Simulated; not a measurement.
# 1T-ZrS₂ trilayer: filled and empty states in two spectra

1T-ZrS₂ trilayer, a = 3.630 Å in the plane. Computed with PBEsol (a plane-wave cutoff of 420 eV and 12 × 12 × 1 k-points). Each shell's density of states is weighted with its atomic cross section and its angular factor (linearly polarised light, analyser at 0°) and broadened (Gaussian of 0.45 eV, Lorentzian of 0.2 eV growing by 0.08 eV per eV of depth). Atoms further below the surface count less. The inverse spectrum is the broadened density of empty states without matrix elements.

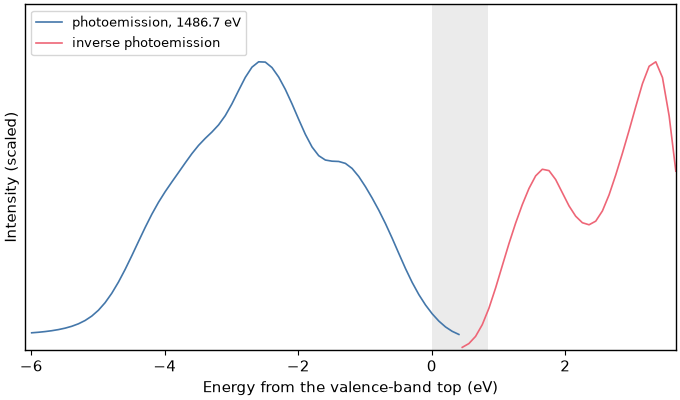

The levels leave a gap of 0.8 eV (shaded). Read at a tenth of each curve's maximum in the plot, the two spectra stand 0.7 eV apart: the photoemission edge reaches 0.1 eV into the gap, where the tails of deeper lines add a background. By the density of states the highest filled states are mostly S 3p (90 %); the lowest empty ones are mostly Zr 4d (74 %) with S 3p (20 %).

PBEsol as a rule gives too small a gap.

Measured cost: 16 s on 4 threads of Intel Xeon 6975P-C (Granite Rapids), shared host (SCF, states at listed k-points, fields at the nuclei and DOS, PBEsol, ZrS2, 9 atoms, k-mesh 12×12×1, cutoff 420 eV).
